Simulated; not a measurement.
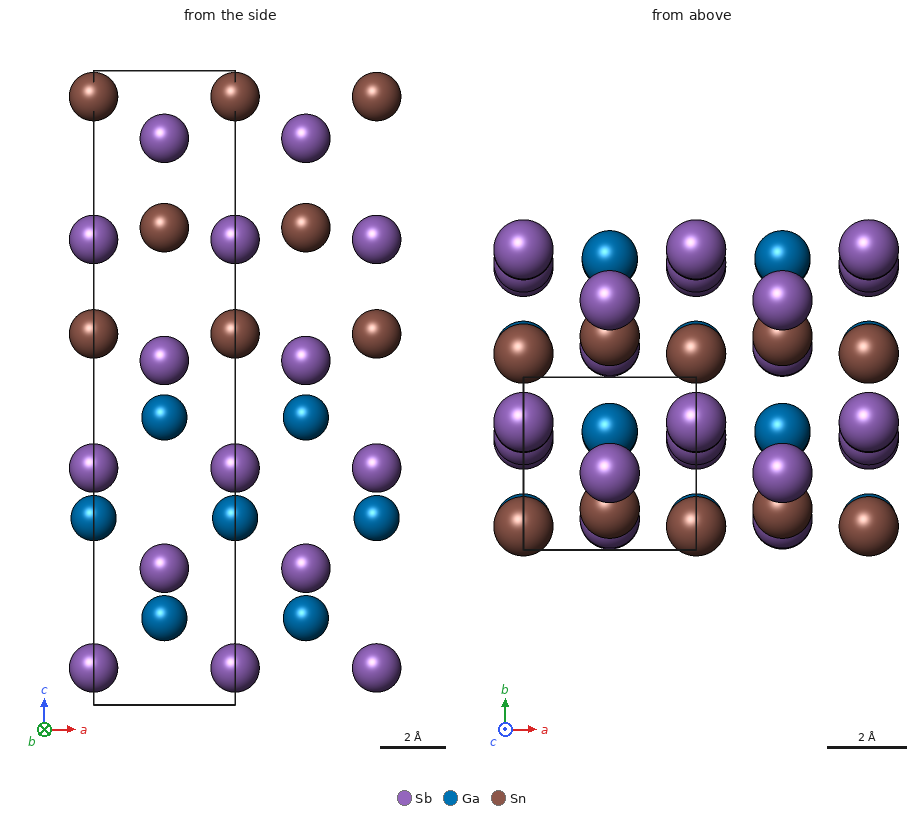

A spheres-only picture of a periodic stack of two materials, seen from the side and from above; the box is the simulation cell in a reduced setting, and 2×2 cells are drawn in the plane (a layer on the cell's face shows at both ends).

**Give the two components and their Miller indices.**

GaSb (1 0 0) (F-43m, 6 atoms) and SnSb (1 0 0) (Fm-3m, 6 atoms).

**Give the in-plane cell and the period of the stack.**

The in-plane vectors are 4.39 and 4.39 Å long, those of GaSb, to which SnSb is strained; the stack repeats after 19.7 Å.

The atoms and the stacking vector were relaxed with DFT PBE, scalar-relativistic, plane waves, PAW, the in-plane cell held. The two parents, named as they started, are listed structures, not always the stable forms, and thin layers can change their stacking on relaxation.

Time and hardware: the PBE cell relaxation behind this (12 atoms in its input) needed 16 min on 4 threads of Intel Xeon 6975P-C (Granite Rapids), with a peak memory of 2.5 GiB. The host was shared with other jobs. The program was a development build.
